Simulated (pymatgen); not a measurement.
# What a change of the lattice constants does to the lines of LiVSe₂

LiVSe₂ in the trigonal space group P3̄m1, a = 3.534 Å and c = 6.459 Å (computed by DFT). Kinematic patterns for Cu Kα radiation (1.5418 Å), computed for this cell and for copies with all axes scaled by −2.0 % and +0.5 %.

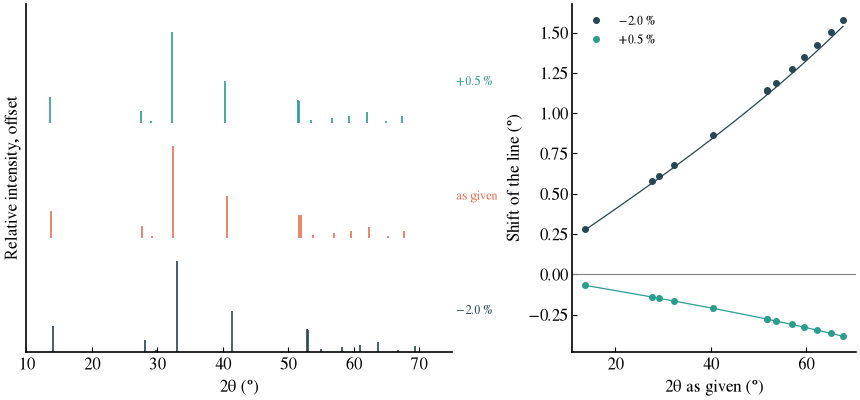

When every axis shrinks by 2.0 %, (001) at 13.71° moves by 0.28° and (202) at 67.76° by 1.58°. Differentiating Bragg's law gives Δ(2θ) = −2 tan θ · Δd/d (the curves on the right), so the same strain shifts lines at high angles most. That's why lattice constants are best taken from them. The run says nothing on whether this crystal structure is the stable one.

Run times and hardware (pymatgen, X-ray powder pattern, LiVSe2): 3 runs, 1.2 s each, on 1 thread of Arm Neoverse V2, shared host.
